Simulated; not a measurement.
# C₃H₁₁BO₂: one molecule under many settings

How do the results and run time of C₃H₁₁BO₂ respond when the settings are drawn wide?

Method: the settings change from run to run; program: unnamed code, Gaussian basis.

## 1. The relaxed structure

An earlier PBE0-D4 in a triple-zeta def2 set relaxation fixed the geometry.

17 atoms, charge 0, spin multiplicity 1.

Atoms are counted from 1 here; the program's logs count them from 0.

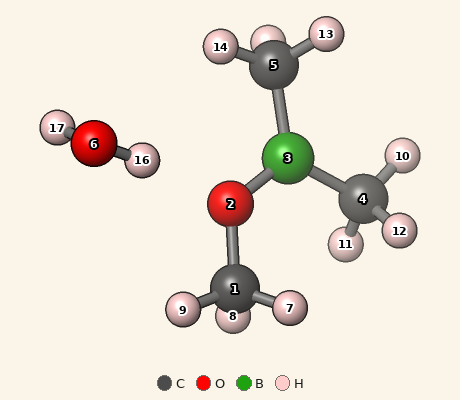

The structure; carbon dark grey, oxygen red, boron green, hydrogen pink; atoms are numbered from 1 in the order of the file.

## 2. PBE-QIDH/aug-cc-pVTZ

Set apart from the defaults: coordinates scaled by 1.12, density fitting with cc-pVTZ-jkfit.

Input file in.yaml:

```yaml
crystal:
  periodic: [false, false, false]
  atoms:
    - {symbol: C, position_ang: [-0.159356, -1.911809, 0.941612]}
    - {symbol: O, position_ang: [-0.150853, -0.353311, 0.651038]}
    - {symbol: B, position_ang: [0.219308, 0.235971, -0.713257]}
    - {symbol: C, position_ang: [0.654427, -0.817090, -2.056352]}
    - {symbol: C, position_ang: [0.179393, 1.985212, -0.837843]}
    - {symbol: O, position_ang: [-0.789231, 1.331846, 3.306343]}
    - {symbol: H, position_ang: [0.939842, -2.406396, 0.729538]}
    - {symbol: H, position_ang: [-0.992177, -2.483178, 0.249849]}
    - {symbol: H, position_ang: [-0.444598, -2.065697, 2.118472]}
    - {symbol: H, position_ang: [0.862692, -0.201737, -3.090852]}
    - {symbol: H, position_ang: [-0.217492, -1.651149, -2.280501]}
    - {symbol: H, position_ang: [1.669142, -1.457888, -1.794870]}
    - {symbol: H, position_ang: [1.251953, 2.408023, -1.257533]}
    - {symbol: H, position_ang: [-0.073158, 2.548847, 0.217040]}
    - {symbol: H, position_ang: [-0.653759, 2.326872, -1.672646]}
    - {symbol: H, position_ang: [-0.527499, 0.822325, 2.385494]}
    - {symbol: H, position_ang: [-1.789915, 1.688599, 3.149269]}
basis:
  gaussian: {orbitals: aug-cc-pVTZ, fitting: {mean_field: cc-pVTZ-jkfit}}
hamiltonian: {xc: {name: PBE-QIDH}}
```

Command:

```bash
dft run in.yaml --threads 4 --pin off --events-out ev --progress --plain --max-ram 11315MiB
```

Log:

```text
Functional definition: PBE-QIDH
  name "PBE-QIDH"
  cite "Brémond, Sancho-García, Pérez-Jiménez & Adamo, J. Chem. Phys. 141, 031101 (2014) doi:10.1063/1.4890314"
  cite "Perdew, Burke & Ernzerhof, Phys. Rev. Lett. 77, 3865 (1996) doi:10.1103/PhysRevLett.77.3865"
  parameter a = 3^(-1/3)
  parameter c = 1/3
  exchange = (1 - a)*pbe_x + a*exact_x
  correlation = (1 - c)*pbe_c + c*(mp2_os + mp2_ss)
804 factors; integrals over basis functions are off by at most 7.3e-1 eV
mean field evaluation 1: about -8031.2268 eV, gradient 6.0e1 eV
mean field evaluation 2: about -8031.2249 eV, gradient 6.0e1 eV
mean field evaluation 4: about -8038.7131 eV, gradient 6.5e0 eV
mean field evaluation 8: about -8038.8086 eV, gradient 3.2e-2 eV
mean field evaluation 16: about -8038.8087 eV, gradient 2.4e-5 eV
mean field -8038.80872657 eV, -295.4207718011 hartree, gradient 3.4e-6 eV, S^2 0.000000; 0 other end points of the search recorded, 0 dependent functions left out
6 core orbitals not correlated: weight in the atoms' cores, before any rotation towards them, 1.000 or more for the frozen orbitals, at most 0.000 for the correlated occupied ones
reference -8038.80875029 eV, -295.4207726729 hartree; 19, 19 occupied and 504, 504 virtual orbitals, 804 factors
second order -36.51281375 eV of doubles, -0.00000000 eV of singles
Total energy: -8050.97968821 eV, -295.8680463916 hartree
```

Run time: 15 s. Hardware: 4 threads of Arm Neoverse V2, shared host; peak memory 1.5 GiB.

## 3. wB97M-V/cc-pVDZ

Options: unrestricted orbitals, atoms shaken by 0.15 Å.

Input file in.yaml:

```yaml
crystal:
  periodic: [false, false, false]
  atoms:
    - {symbol: C, position_ang: [-0.263672, -1.885238, 0.627094]}
    - {symbol: O, position_ang: [-0.019491, -0.313613, 0.821358]}
    - {symbol: B, position_ang: [0.035366, 0.269483, -0.712789]}
    - {symbol: C, position_ang: [0.450730, -0.748073, -1.996306]}
    - {symbol: C, position_ang: [0.294422, 1.789453, -0.691625]}
    - {symbol: O, position_ang: [-0.989740, 0.992797, 2.809411]}
    - {symbol: H, position_ang: [0.715066, -2.055301, 0.595258]}
    - {symbol: H, position_ang: [-0.746864, -2.432554, 0.034950]}
    - {symbol: H, position_ang: [-0.167094, -1.912109, 1.776859]}
    - {symbol: H, position_ang: [0.754547, -0.329914, -2.964519]}
    - {symbol: H, position_ang: [-0.200439, -1.433618, -2.059373]}
    - {symbol: H, position_ang: [1.391699, -1.272318, -1.865043]}
    - {symbol: H, position_ang: [1.060210, 2.097802, -1.128753]}
    - {symbol: H, position_ang: [-0.035824, 2.082211, 0.254130]}
    - {symbol: H, position_ang: [-0.866723, 1.992163, -1.439045]}
    - {symbol: H, position_ang: [-0.412908, 0.891864, 2.204090]}
    - {symbol: H, position_ang: [-1.538030, 1.494026, 2.860714]}
basis:
  gaussian: {orbitals: cc-pVDZ}
magnetization: {spin_polarized: true, initial_magnetization: 0}
hamiltonian: {xc: {name: wB97M-V}}
```

Same command.

Log, cut to the lines that bear on the results:

```text
Functional definition: wB97M-V
  name "wB97M-V"
  cite "Mardirossian & Head-Gordon, J. Chem. Phys. 144, 214110 (2016) doi:10.1063/1.4952647"
  cite "Becke, J. Chem. Phys. 107, 8554 (1997) doi:10.1063/1.475007"
  cite "Vydrov & Van Voorhis, J. Chem. Phys. 133, 244103 (2010) doi:10.1063/1.3521275"
  # Of w^i u^j: cxij and so on, Table III.
[...]
  gx(w, u) = 1 - cx + cx01*u + cx10*w
  gss(w, u) = css00 + css04*u^4 + css10*w + css20*w^2 + css43*w^4*u^3
  gos(w, u) = cos00 + cos10*w + (cos20 + cos21*u)*w^2 + (cos60 + cos61*u)*w^6
[...]
      + integral(e_c_pw_mod_opposite_spin*gos(b97_w_opposite, b97_u_opposite)) + vv10(b, c)
1602 factors; their error is unknown
433 factors; integrals over basis functions are off by at most 6.6e-6 eV
[...]
mean field -8049.41008438 eV, -295.8103645148 hartree, gradient 7.3e-5 eV, S^2 0.000000; 0 other end points of the search recorded, 0 dependent functions left out
reference -8049.41013257 eV, -295.8103662859 hartree; 25, 25 occupied and 114, 114 virtual orbitals, 1602 factors
Total energy: -8049.41013257 eV, -295.8103662859 hartree
```

Wall time 10 s (4 threads of Arm Neoverse V2, shared host).

⟨S²⟩ 0.000.

## 4. HF/aug-pcseg-2

Input file in.yaml:

```yaml
crystal:
  periodic: [false, false, false]
  atoms:
    - {symbol: C, position_ang: [-0.142282, -1.706972, 0.840725]}
    - {symbol: O, position_ang: [-0.134690, -0.315456, 0.581284]}
    - {symbol: B, position_ang: [0.195810, 0.210688, -0.636837]}
    - {symbol: C, position_ang: [0.584310, -0.729545, -1.836029]}
    - {symbol: C, position_ang: [0.160172, 1.772511, -0.748074]}
    - {symbol: O, position_ang: [-0.704670, 1.189149, 2.952092]}
    - {symbol: H, position_ang: [0.839145, -2.148568, 0.651373]}
    - {symbol: H, position_ang: [-0.885872, -2.217123, 0.223080]}
    - {symbol: H, position_ang: [-0.396962, -1.844372, 1.891493]}
    - {symbol: H, position_ang: [0.770261, -0.180122, -2.759689]}
    - {symbol: H, position_ang: [-0.194189, -1.474241, -2.036161]}
    - {symbol: H, position_ang: [1.490306, -1.301685, -1.602563]}
    - {symbol: H, position_ang: [1.117815, 2.150021, -1.122797]}
    - {symbol: H, position_ang: [-0.065320, 2.275756, 0.193785]}
    - {symbol: H, position_ang: [-0.583713, 2.077564, -1.493434]}
    - {symbol: H, position_ang: [-0.470981, 0.734219, 2.129905]}
    - {symbol: H, position_ang: [-1.598138, 1.507678, 2.811847]}
basis:
  gaussian: {orbitals: aug-pcseg-2}
hamiltonian: {xc: {name: HF}}
output: {forces: true}
```

The command is unchanged.

Log, cut to the lines that bear on the results:

```text
Functional definition: HF
  name "HF"
  cite "Fock, Z. Phys. 61, 126 (1930) doi:10.1007/BF01340294"
  parent pbe
[...]
2213 factors; their error is unknown
[...]
mean field -8016.23631640 eV, -294.5912510276 hartree, gradient 2.2e-5 eV, S^2 0.000000; 0 other end points of the search recorded, 0 dependent functions left out
[...]
reference -8016.23631640 eV, -294.5912510276 hartree; 25, 25 occupied and 504, 504 virtual orbitals, 2213 factors
Total energy: -8016.23631640 eV, -294.5912510276 hartree
Atom 0 at    -0.142282    -1.706972     0.840725 Å, force    -0.031685    -0.010957     0.105356 eV/Å
Atom 1 at    -0.134690    -0.315456     0.581284 Å, force     0.143147    -0.515529    -0.385750 eV/Å
Atom 2 at     0.195810     0.210688    -0.636837 Å, force    -0.171311    -0.173015     0.609347 eV/Å
[...]
Atom 7 at    -0.885872    -2.217123     0.223080 Å, force     0.270151     0.203091     0.251928 eV/Å
Atom 8 at    -0.396962    -1.844372     1.891493 Å, force     0.098503     0.044026    -0.402395 eV/Å
Atom 9 at     0.770261    -0.180122    -2.759689 Å, force    -0.052939    -0.163687     0.252054 eV/Å
Atom 10 at    -0.194189    -1.474241    -2.036161 Å, force     0.211238     0.244801     0.035825 eV/Å
Atom 11 at     1.490306    -1.301685    -1.602563 Å, force    -0.239155     0.192071    -0.076035 eV/Å
Atom 12 at     1.117815     2.150021    -1.122797 Å, force    -0.243871    -0.086613     0.117686 eV/Å
Atom 13 at    -0.065320     2.275756     0.193785 Å, force     0.075216    -0.146051    -0.317967 eV/Å
Atom 14 at    -0.583713     2.077564    -1.493434 Å, force     0.173896    -0.073556     0.207770 eV/Å
Atom 15 at    -0.470981     0.734219     2.129905 Å, force    -0.288876     0.588364     1.094149 eV/Å
Atom 16 at    -1.598138     1.507678     2.811847 Å, force     1.033688    -0.340989     0.231014 eV/Å
Dipole moment:    -0.137191    -0.390086    -0.553154 e Å
```

It took 21 s on 4 threads of Arm Neoverse V2, shared host; peak memory 3.5 GiB.

Largest force 1.428 eV/Å, dipole 3.32 D.

## 5. PBE0-DH/6-31++G**

Set apart from the defaults: unrestricted orbitals, atoms shaken by 0.15 Å, density fitting with cc-pVTZ-jkfit.

Input file in.yaml:

```yaml
crystal:
  periodic: [false, false, false]
  atoms:
    - {symbol: C, position_ang: [-0.030260, -1.146146, 0.747243]}
    - {symbol: O, position_ang: [-0.250565, -0.416174, 0.604673]}
    - {symbol: B, position_ang: [0.227123, 0.036107, -0.640528]}
    - {symbol: C, position_ang: [0.576219, -0.713396, -1.782384]}
    - {symbol: C, position_ang: [0.359825, 1.868358, -0.830084]}
    - {symbol: O, position_ang: [-0.715563, 1.124264, 3.188701]}
    - {symbol: H, position_ang: [0.644745, -1.968343, 0.680624]}
    - {symbol: H, position_ang: [-0.937381, -1.982207, 0.078036]}
    - {symbol: H, position_ang: [-0.315151, -1.861405, 1.771343]}
    - {symbol: H, position_ang: [0.759788, -0.019417, -3.015542]}
    - {symbol: H, position_ang: [-0.215183, -1.900133, -1.846847]}
    - {symbol: H, position_ang: [1.343113, -1.353059, -1.619539]}
    - {symbol: H, position_ang: [1.109783, 2.094832, -1.070751]}
    - {symbol: H, position_ang: [-0.127785, 2.496663, 0.278019]}
    - {symbol: H, position_ang: [-0.686367, 2.137720, -1.077984]}
    - {symbol: H, position_ang: [-0.540408, 0.630133, 1.963748]}
    - {symbol: H, position_ang: [-1.565465, 1.577869, 2.897358]}
basis:
  gaussian: {orbitals: "6-31++G**", fitting: {mean_field: cc-pVTZ-jkfit}}
magnetization: {spin_polarized: true, initial_magnetization: 0}
hamiltonian: {xc: {name: PBE0-DH}}
```

Launched as before.

Log, cut to the lines that bear on the results:

```text
Functional definition: PBE0-DH
  name "PBE0-DH"
  cite "Brémond & Adamo, J. Chem. Phys. 135, 024106 (2011) doi:10.1063/1.3604569"
  cite "Perdew, Burke & Ernzerhof, Phys. Rev. Lett. 77, 3865 (1996) doi:10.1103/PhysRevLett.77.3865"
[...]
804 factors; integrals over basis functions are off by at most 1.8e-1 eV
[...]
mean field -8005.10137123 eV, -294.1820493402 hartree, gradient 4.8e-6 eV, S^2 0.000000; 2 other end points of the search recorded, 0 dependent functions left out
6 core orbitals not correlated: weight in the atoms' cores, before any rotation towards them, 1.000 or more for the frozen orbitals, at most 0.000 for the correlated occupied ones
reference -8005.10142639 eV, -294.1820513671 hartree; 19, 19 occupied and 155, 155 virtual orbitals, 804 factors
second order -31.54340051 eV of doubles, -0.00000000 eV of singles
Total energy: -8009.04435145 eV, -294.3269511906 hartree
```

It took 7 s on 4 threads of Arm Neoverse V2, shared host.

⟨S²⟩ 0.000.

## 6. B3LYP5/ANO-RCC-VTZP

Set apart from the defaults: multiplicity 3.

Input file in.yaml:

```yaml
crystal:
  periodic: [false, false, false]
  atoms:
    - {symbol: C, position_ang: [-0.142282, -1.706972, 0.840725]}
    - {symbol: O, position_ang: [-0.134690, -0.315456, 0.581284]}
    - {symbol: B, position_ang: [0.195810, 0.210688, -0.636837]}
    - {symbol: C, position_ang: [0.584310, -0.729545, -1.836029]}
    - {symbol: C, position_ang: [0.160172, 1.772511, -0.748074]}
    - {symbol: O, position_ang: [-0.704670, 1.189149, 2.952092]}
    - {symbol: H, position_ang: [0.839145, -2.148568, 0.651373]}
    - {symbol: H, position_ang: [-0.885872, -2.217123, 0.223080]}
    - {symbol: H, position_ang: [-0.396962, -1.844372, 1.891493]}
    - {symbol: H, position_ang: [0.770261, -0.180122, -2.759689]}
    - {symbol: H, position_ang: [-0.194189, -1.474241, -2.036161]}
    - {symbol: H, position_ang: [1.490306, -1.301685, -1.602563]}
    - {symbol: H, position_ang: [1.117815, 2.150021, -1.122797]}
    - {symbol: H, position_ang: [-0.065320, 2.275756, 0.193785]}
    - {symbol: H, position_ang: [-0.583713, 2.077564, -1.493434]}
    - {symbol: H, position_ang: [-0.470981, 0.734219, 2.129905]}
    - {symbol: H, position_ang: [-1.598138, 1.507678, 2.811847]}
basis:
  gaussian: {orbitals: ANO-RCC-VTZP}
magnetization: {spin_polarized: true, initial_magnetization: 2}
hamiltonian: {xc: {name: B3LYP5}}
```

Launched as before.

Log, cut to the lines that bear on the results:

```text
Functional definition: B3LYP5
  name "B3LYP5"
  cite "Stephens, Devlin, Chabalowski & Frisch, J. Phys. Chem. 98, 11623 (1994) doi:10.1021/j100096a001"
  cite "Becke, Phys. Rev. A 38, 3098 (1988) doi:10.1103/PhysRevA.38.3098"
  cite "Lee, Yang & Parr, Phys. Rev. B 37, 785 (1988) doi:10.1103/PhysRevB.37.785"
  cite "Vosko, Wilk & Nusair, Can. J. Phys. 58, 1200 (1980) doi:10.1139/p80-159"
[...]
1990 factors; their error is unknown
[...]
mean field -8059.87185888 eV, -296.1948276363 hartree, gradient 9.5e-6 eV, S^2 2.004325; 9 other end points of the search recorded, 0 dependent functions left out
reference -8059.87226352 eV, -296.1948425066 hartree; 26, 24 occupied and 308, 310 virtual orbitals, 1990 factors
Total energy: -8059.87226352 eV, -296.1948425066 hartree
Relativity: scalar
```

Wall time 44 s (4 threads of Arm Neoverse V2, shared host); peak memory 2.2 GiB.

⟨S²⟩ 2.004.

[end of part 1 of 2]
